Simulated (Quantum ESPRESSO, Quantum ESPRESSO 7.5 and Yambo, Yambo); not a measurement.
# A GW chain in Yambo: PbSe (Clausthalite)

Wanted: ground state, empty states, screening and self-energy for PbSe (Clausthalite).

Method: PBE and many-body steps on it, plane waves, in Quantum ESPRESSO 7.5 and Yambo 5.3.0.

### 1. The starting structure

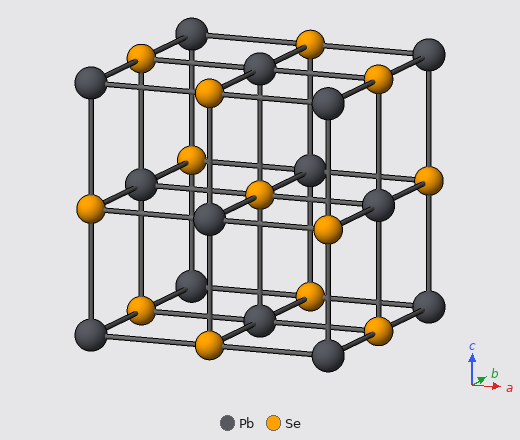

The cell as given, slightly off an axis (lead dark grey, selenium orange). This picture shows the conventional cell, with its axes. Some periodic images of atoms are drawn too.

The cell and positions come from the Crystallography Open Database and are kept as given unless a step says otherwise. Spin-orbit coupling is left out unless a step names it.

### 2. Ground state

This step: Quantum ESPRESSO 7.5; DFT, PBE, plane waves, norm-conserving pseudopotentials.

The ground-state density comes first.

Contents of pw.in:

```
&control
  calculation = 'scf'
  prefix = 'x'
  outdir = 'o'
  pseudo_dir = 'pseudo'
/
&system
  ibrav = 0
  nat = 2
  ntyp = 2
  ecutwfc = 104.0
  nbnd = 28
  force_symmorphic = .true.
/
&electrons
  conv_thr = 1e-10
  electron_maxstep = 80
  mixing_beta = 0.5
/
ATOMIC_SPECIES
  Pb 207.2 Pb.upf
  Se 78.971 Se.upf
CELL_PARAMETERS angstrom
  -0.0000000000 3.0606500000 3.0606500000
  3.0606500000 -0.0000000000 3.0606500000
  3.0606500000 3.0606500000 -0.0000000000
ATOMIC_POSITIONS crystal
  Pb 0.0000000000 0.0000000000 0.0000000000
  Se 0.5000000000 0.5000000000 0.5000000000
K_POINTS automatic
  6 6 6 0 0 0
```

Launch:

```
OMP_NUM_THREADS=1 mpirun -n 4 pw.x -nk 4 -in pw.in > pw.out
```

Output:

```text
Program PWSCF v.7.5 starts

     This program is part of the open-source Quantum ESPRESSO suite
     for quantum simulation of materials; please cite
         "P. Giannozzi et al., J. Phys.:Condens. Matter 21 395502 (2009);
         "P. Giannozzi et al., J. Phys.:Condens. Matter 29 465901 (2017);
         "P. Giannozzi et al., J. Chem. Phys. 152 154105 (2020);
     in publications or presentations arising from this work. More details at
     Message from routine setup:
     using ibrav=0 with symmetry is DISCOURAGED, use correct ibrav instead

     G-vector sticks info

     bravais-lattice index     =            0
     lattice parameter (alat)  =       8.1795  a.u.
     unit-cell volume          =     386.9614 (a.u.)^3
     number of atoms/cell      =            2
     number of atomic types    =            2
     number of electrons       =        46.00
     number of Kohn-Sham states=           28
     kinetic-energy cutoff     =     104.0000  Ry
     charge density cutoff     =     416.0000  Ry
     scf convergence threshold =      1.0E-10
     mixing beta               =       0.5000
     number of iterations used =            8  plain     mixing
     Exchange-correlation= PBE
                           (   1   4   3   4   0   0   0)

     celldm(1)=   8.179515  celldm(2)=   0.000000  celldm(3)=   0.000000
     celldm(4)=   0.000000  celldm(5)=   0.000000  celldm(6)=   0.000000

     crystal axes: (cart. coord. in units of alat)
               a(1) = (  -0.000000   0.707107   0.707107 )
               a(2) = (   0.707107  -0.000000   0.707107 )
               a(3) = (   0.707107   0.707107  -0.000000 )

     reciprocal axes: (cart. coord. in units 2 pi/alat)
               b(1) = ( -0.707107  0.707107  0.707107 )
               b(2) = (  0.707107 -0.707107  0.707107 )
               b(3) = (  0.707107  0.707107 -0.707107 )
     Pseudo is Norm-conserving + core correction, Zval = 22.0
     Generated using ONCVPSP code by D. R. Hamann
     Using radial grid of 1692 points,  7 beta functions with:
     Pseudo is Norm-conserving + core correction, Zval = 24.0
     Generated using ONCVPSP code by D. R. Hamann
     Using radial grid of 1214 points,  6 beta functions with:
     Pb               22.00   207.20000     Pb( 1.00)
     Se               24.00    78.97100     Se( 1.00)

     48 Sym. Ops., with inversion, found

   Cartesian axes

     site n.     atom                  positions (alat units)
         1        Pb     tau(   1) = (   0.0000000   0.0000000   0.0000000  )
         2        Se     tau(   2) = (   0.7071068   0.7071068   0.7071068  )

     number of k points=    16
                       cart. coord. in units 2pi/alat
        k(    1) = (   0.0000000   0.0000000   0.0000000), wk =   0.0092593
        k(    2) = (   0.1178511   0.1178511  -0.1178511), wk =   0.0740741
        k(    3) = (   0.2357023   0.2357023  -0.2357023), wk =   0.0740741
        k(    4) = (  -0.3535534  -0.3535534   0.3535534), wk =   0.0370370
        k(    5) = (   0.2357023   0.0000000  -0.0000000), wk =   0.0555556
        k(    6) = (   0.3535534   0.1178511  -0.1178511), wk =   0.2222222
        k(    7) = (  -0.2357023  -0.4714045   0.4714045), wk =   0.2222222
        k(    8) = (  -0.1178511  -0.3535534   0.3535534), wk =   0.2222222
        k(    9) = (   0.0000000  -0.2357023   0.2357023), wk =   0.1111111
        k(   10) = (   0.4714045   0.0000000  -0.0000000), wk =   0.0555556
     [... 4 further rows ...]
        k(   15) = (  -0.1178511  -0.3535534   0.5892557), wk =   0.2222222
        k(   16) = (  -0.7071068   0.2357023   0.0000000), wk =   0.1111111

     Dense  grid:    55369 G-vectors     FFT dimensions: (  54,  54,  54)

     Initial potential from superposition of free atoms

     starting charge      45.9978, renormalised to      46.0000
     Starting wfcs are   26 randomized atomic wfcs +    2 random wfcs

     per-process dynamical memory:    47.1 Mb

     Self-consistent Calculation

     iteration #  1     ecut=   104.00 Ry     beta= 0.50

     Threshold (ethr) on eigenvalues was too large:
     Diagonalizing with lowered threshold

     total energy              =   -1096.16120471 Ry
     estimated scf accuracy    <       0.07404077 Ry

     iteration #  2     ecut=   104.00 Ry     beta= 0.50

     total energy              =   -1096.17971315 Ry
     estimated scf accuracy    <       0.00835290 Ry

     iteration #  3     ecut=   104.00 Ry     beta= 0.50

     total energy              =   -1096.18146416 Ry
     estimated scf accuracy    <       0.00068357 Ry

     iteration #  4     ecut=   104.00 Ry     beta= 0.50

     total energy              =   -1096.18153800 Ry
     estimated scf accuracy    <       0.00003377 Ry

     iteration #  5     ecut=   104.00 Ry     beta= 0.50

     total energy              =   -1096.18154001 Ry
     estimated scf accuracy    <       0.00002711 Ry

     iteration #  6     ecut=   104.00 Ry     beta= 0.50

     total energy              =   -1096.18154445 Ry
     estimated scf accuracy    <       0.00000008 Ry

     iteration #  7     ecut=   104.00 Ry     beta= 0.50

     total energy              =   -1096.18154449 Ry
     estimated scf accuracy    <       0.00000006 Ry

     iteration #  8     ecut=   104.00 Ry     beta= 0.50

     total energy              =   -1096.18154450 Ry
     estimated scf accuracy    <          2.0E-09 Ry

     iteration #  9     ecut=   104.00 Ry     beta= 0.50

     End of self-consistent calculation

          k = 0.0000 0.0000 0.0000 (  6879 PWs)   bands (ev):

  -196.7045-136.1827-136.1827-136.1827-128.8479 -70.5358 -70.5358 -70.5358
   -36.3532 -36.3532 -36.3513 -36.3513 -36.3513  -5.9442  -5.9442  -5.9442
    -5.9403  -5.9403  -2.6984   4.5885   9.0191   9.0191   9.0191  15.6108
    15.6108  15.6108  17.4276  17.4276

          k = 0.1179 0.1179-0.1179 (  6928 PWs)   bands (ev):

  -196.7045-136.1827-136.1827-136.1827-128.8479 -70.5359 -70.5358 -70.5358
   -36.3532 -36.3532 -36.3513 -36.3513 -36.3513  -5.9473  -5.9473  -5.9432
    -5.9352  -5.9352  -2.4916   3.9323   9.0918   9.0918   9.4696  14.0323
    14.5608  14.5608  17.2315  18.0070

          k = 0.2357 0.2357-0.2357 (  6952 PWs)   bands (ev):

  -196.7045-136.1827-136.1827-136.1827-128.8479 -70.5359 -70.5358 -70.5358
   -36.3532 -36.3532 -36.3513 -36.3512 -36.3512  -5.9594  -5.9594  -5.9418
    -5.9189  -5.9189  -1.9786   2.7264   9.2882   9.2882  10.2250  12.2436
    13.1815  13.1815  17.9992  19.4646

          k =-0.3536-0.3536 0.3536 (  6934 PWs)   bands (ev):

     [... further k-points ...]

     highest occupied, lowest unoccupied level (ev):    10.8961   11.1937

!    total energy              =   -1096.18154450 Ry
     estimated scf accuracy    <          7.3E-11 Ry

     The total energy is the sum of the following terms:
     one-electron contribution =    -849.94194583 Ry
     hartree contribution      =     399.07013860 Ry
     xc contribution           =    -125.69271700 Ry
     ewald contribution        =    -519.61702027 Ry

     convergence has been achieved in   9 iterations

     XML data file, charge density, pseudopotentials, collected wavefunctions

=------------------------------------------------------------------------------=
   JOB DONE.
=------------------------------------------------------------------------------=
```

It took 18 s on 4 MPI ranks of Arm Neoverse V1, shared host; peak memory 0.39 GiB.

This step gave:

```
total energy               : -14914.3097 eV
gap                        : 0.2975 eV
k of the valence top       : 0, 0, -0.5
k of the conduction bottom : 0, 0, -0.5
least direct gap           : 0.2975 eV
```

The gap is direct, at (0.000, 0.000, -0.500).

### 3. Bands along the symmetry lines

Levels along a band path, at the cheap level, show where the edges lie and whether the meshes to come will hold them.

Contents of pw.in:

```
&control
  calculation = 'bands'
  prefix = 'x'
  outdir = 'o'
  pseudo_dir = 'pseudo'
/
&system
  ibrav = 0
  nat = 2
  ntyp = 2
  ecutwfc = 104.0
  nbnd = 29
  force_symmorphic = .true.
/
&electrons
  conv_thr = 1e-9
  electron_maxstep = 80
  diago_full_acc = .true.
  diago_thr_init = 5e-6
/
ATOMIC_SPECIES
  Pb 207.2 Pb.upf
  Se 78.971 Se.upf
CELL_PARAMETERS angstrom
  -0.0000000000 3.0606500000 3.0606500000
  3.0606500000 -0.0000000000 3.0606500000
  3.0606500000 3.0606500000 -0.0000000000
ATOMIC_POSITIONS crystal
  Pb 0.0000000000 0.0000000000 0.0000000000
  Se 0.5000000000 0.5000000000 0.5000000000
K_POINTS crystal
  50
  0.00000000 0.00000000 0.00000000 1
  0.06250000 0.00000000 0.06250000 1
  0.12500000 0.00000000 0.12500000 1
  0.18750000 0.00000000 0.18750000 1
  0.25000000 0.00000000 0.25000000 1
  0.31250000 0.00000000 0.31250000 1
  0.37500000 0.00000000 0.37500000 1
  0.43750000 0.00000000 0.43750000 1
  0.50000000 0.00000000 0.50000000 1
  0.51562500 0.03125000 0.51562500 1
  0.53125000 0.06250000 0.53125000 1
  0.54687500 0.09375000 0.54687500 1
  0.56250000 0.12500000 0.56250000 1
  0.57812500 0.15625000 0.57812500 1
  0.59375000 0.18750000 0.59375000 1
  0.60937500 0.21875000 0.60937500 1
  0.62500000 0.25000000 0.62500000 1
  0.37500000 0.37500000 0.75000000 1
  0.32812500 0.32812500 0.65625000 1
  0.28125000 0.28125000 0.56250000 1
  0.23437500 0.23437500 0.46875000 1
  0.18750000 0.18750000 0.37500000 1
  0.14062500 0.14062500 0.28125000 1
  0.09375000 0.09375000 0.18750000 1
  0.04687500 0.04687500 0.09375000 1
  0.00000000 0.00000000 0.00000000 1
  0.06250000 0.06250000 0.06250000 1
  0.12500000 0.12500000 0.12500000 1
  0.18750000 0.18750000 0.18750000 1
  0.25000000 0.25000000 0.25000000 1
  0.31250000 0.31250000 0.31250000 1
  0.37500000 0.37500000 0.37500000 1
  0.43750000 0.43750000 0.43750000 1
  0.50000000 0.50000000 0.50000000 1
  0.50000000 0.46875000 0.53125000 1
  0.50000000 0.43750000 0.56250000 1
  0.50000000 0.40625000 0.59375000 1
  0.50000000 0.37500000 0.62500000 1
  0.50000000 0.34375000 0.65625000 1
  0.50000000 0.31250000 0.68750000 1
  0.50000000 0.28125000 0.71875000 1
  0.50000000 0.25000000 0.75000000 1
  0.50000000 0.21875000 0.71875000 1
  0.50000000 0.18750000 0.68750000 1
  0.50000000 0.15625000 0.65625000 1
  0.50000000 0.12500000 0.62500000 1
  0.50000000 0.09375000 0.59375000 1
  0.50000000 0.06250000 0.56250000 1
  0.50000000 0.03125000 0.53125000 1
  0.50000000 0.00000000 0.50000000 1
```

Output:

```text
[banner, memory and clock lines left out]
Program PWSCF v.7.5 starts

     Atomic positions and unit cell read from directory:
     o/x.save/

     Message from routine setup:
     using ibrav=0 with symmetry is DISCOURAGED, use correct ibrav instead

     G-vector sticks info

     bravais-lattice index     =            0
     lattice parameter (alat)  =       8.1795  a.u.
     unit-cell volume          =     386.9614 (a.u.)^3
     number of atoms/cell      =            2
     number of atomic types    =            2
     number of electrons       =        46.00
     number of Kohn-Sham states=           29
     kinetic-energy cutoff     =     104.0000  Ry
     charge density cutoff     =     416.0000  Ry
     Exchange-correlation= PBE
                           (   1   4   3   4   0   0   0)

     celldm(1)=   8.179515  celldm(2)=   0.000000  celldm(3)=   0.000000
     celldm(4)=   0.000000  celldm(5)=   0.000000  celldm(6)=   0.000000

     crystal axes: (cart. coord. in units of alat)
               a(1) = (  -0.000000   0.707107   0.707107 )
               a(2) = (   0.707107  -0.000000   0.707107 )
               a(3) = (   0.707107   0.707107  -0.000000 )

     reciprocal axes: (cart. coord. in units 2 pi/alat)
               b(1) = ( -0.707107  0.707107  0.707107 )
               b(2) = (  0.707107 -0.707107  0.707107 )
               b(3) = (  0.707107  0.707107 -0.707107 )
     Pseudo is Norm-conserving + core correction, Zval = 22.0
     Generated using ONCVPSP code by D. R. Hamann
     Using radial grid of 1692 points,  7 beta functions with:
     Pseudo is Norm-conserving + core correction, Zval = 24.0
     Generated using ONCVPSP code by D. R. Hamann
     Using radial grid of 1214 points,  6 beta functions with:
     Pb               22.00   207.20000     Pb( 1.00)
     Se               24.00    78.97100     Se( 1.00)

     48 Sym. Ops., with inversion, found

   Cartesian axes

     site n.     atom                  positions (alat units)
         1        Pb     tau(   1) = (   0.0000000   0.0000000   0.0000000  )
         2        Se     tau(   2) = (   0.7071068   0.7071068   0.7071068  )

     number of k points=    50
                       cart. coord. in units 2pi/alat
        k(    1) = (   0.0000000   0.0000000   0.0000000), wk =   0.0400000
        k(    2) = (   0.0000000   0.0883883   0.0000000), wk =   0.0400000
        k(    3) = (   0.0000000   0.1767767   0.0000000), wk =   0.0400000
[...]
[... 38 further rows ...]
        k(   49) = (   0.0441942   0.7071068   0.0000000), wk =   0.0400000
        k(   50) = (   0.0000000   0.7071068   0.0000000), wk =   0.0400000

     Dense  grid:    55369 G-vectors     FFT dimensions: (  54,  54,  54)

     The potential is recalculated from file :
     o/x.save/charge-density

     Starting wfcs are   26 randomized atomic wfcs +    3 random wfcs

     Band Structure Calculation

     End of band structure calculation

          k = 0.0000 0.0000 0.0000 (  6879 PWs)   bands (ev):

  -196.7043-136.1826-136.1826-136.1826-128.8480 -70.5359 -70.5359 -70.5359
   -36.3531 -36.3531 -36.3512 -36.3512 -36.3512  -5.9442  -5.9442  -5.9442
    -5.9403  -5.9403  -2.6984   4.5885   9.0191   9.0191   9.0191  15.6108
    15.6108  15.6108  17.4276  17.4276  17.4276

          k = 0.0000 0.0884 0.0000 (  6907 PWs)   bands (ev):

  -196.7043-136.1826-136.1826-136.1826-128.8480 -70.5359 -70.5359 -70.5359
   -36.3531 -36.3531 -36.3512 -36.3512 -36.3512  -5.9449  -5.9427  -5.9426
[...]
15.5429  15.5429  17.0840  17.7122  17.7122

          k = 0.0000 0.1768 0.0000 (  6923 PWs)   bands (ev):

  -196.7043-136.1826-136.1826-136.1826-128.8480 -70.5359 -70.5359 -70.5359
[...]
15.4629  15.4629  16.4907  18.4244  18.4244

          k =-0.0000 0.2652 0.0000 (  6935 PWs)   bands (ev):

[...]
k = 0.0000 0.4419-0.0000 (  6947 PWs)   bands (ev):

[...]
k =-0.0000 0.5303 0.0000 (  6955 PWs)   bands (ev):

[...]
k = 0.0000 0.6187-0.0000 (  6946 PWs)   bands (ev):

[...]
k = 0.4640 0.4640-0.0000 (  6901 PWs)   bands (ev):

[...]
k = 0.3315 0.3315-0.0000 (  6927 PWs)   bands (ev):

[...]
k = 0.3094 0.7071-0.0000 (  6898 PWs)   bands (ev):

[...]
k = 0.2210 0.7071-0.0000 (  6924 PWs)   bands (ev):

[...]
k = 0.1768 0.7071-0.0000 (  6928 PWs)   bands (ev):

[...]
k = 0.0442 0.7071 0.0000 (  6956 PWs)   bands (ev):

  -196.7043-136.1826-136.1826-136.1826-128.8480 -70.5360 -70.5359 -70.5359
[...]
16.3552  16.5403  16.9219  22.3059  22.6609

          k = 0.0000 0.7071 0.0000 (  6918 PWs)   bands (ev):

  -196.7043-136.1826-136.1826-136.1826-128.8480 -70.5360 -70.5359 -70.5359
   -36.3532 -36.3531 -36.3512 -36.3511 -36.3511  -6.0679  -5.9622  -5.9213
    -5.8997  -5.8997  -1.2656   3.5125   5.9176   7.6646   7.6646  14.6027
    16.5079  16.5079  16.9439  22.2420  22.5507

     XML data file, pseudopotentials, collected wavefunctions
```

Elapsed: 12 s, on 4 MPI ranks; peak memory 0.31 GiB.

Numbers from this step:

```
gap                        : 0.2975 eV
k of the valence top       : 0.5, 0.5, 0.5
k of the conduction bottom : 0.5, 0.5, 0.5
least direct gap           : 0.2975 eV
```

The gap is 0.298 eV, as in the run before at this level.

The electronic bands at the labelled points (eV, zero at the top of the highest filled band):

```tsv
point	band 20	band 21	band 22	band 23	band 24	band 25	band 26	band 27
Γ	-6.31	-1.88	-1.88	-1.88	4.71	4.71	4.71	6.53
X	-7.38	-4.98	-3.23	-3.23	3.71	5.61	5.61	6.05
U	-8.04	-4.57	-2.72	-2.39	3.40	4.02	5.44	5.84
jump to K	-8.04	-4.57	-2.72	-2.39	3.40	4.02	5.44	5.84
Γ	-6.31	-1.88	-1.88	-1.88	4.71	4.71	4.71	6.53
L	-8.80	-1.47	-1.47	0.00	0.30	1.70	1.70	8.56
W	-8.02	-4.23	-4.23	-0.79	1.89	4.95	4.96	7.74
X	-7.38	-4.98	-3.23	-3.23	3.71	5.61	5.61	6.05
```

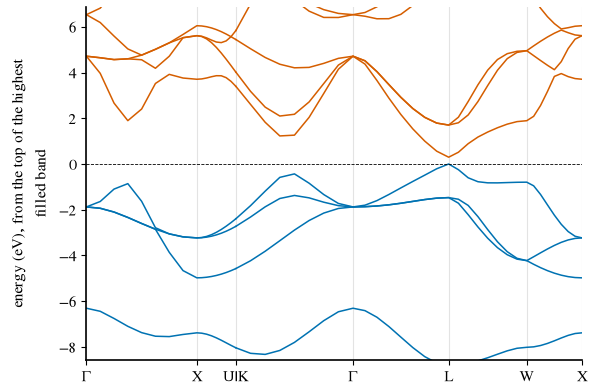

Electronic bands along the path; lines of filled and empty bands in two colours.

(Continued in part 2 of 3.)

[Paths, hosts, dates, memory and timing lines, banners, echoed tables and standing remarks are left out of the program output.]

[Logs are printed without paths, hosts, clocks, repeated set-up lines and the standing remarks that a program may print on its own settings, such as how far it seeks lower states.]

[Runs of the session that timed out or met a known fault of the program may be left out.]

[Hosts, paths, dates, database ids (printed as entryN), source tags and the programs' standing remarks are cut or masked in the printed files.]
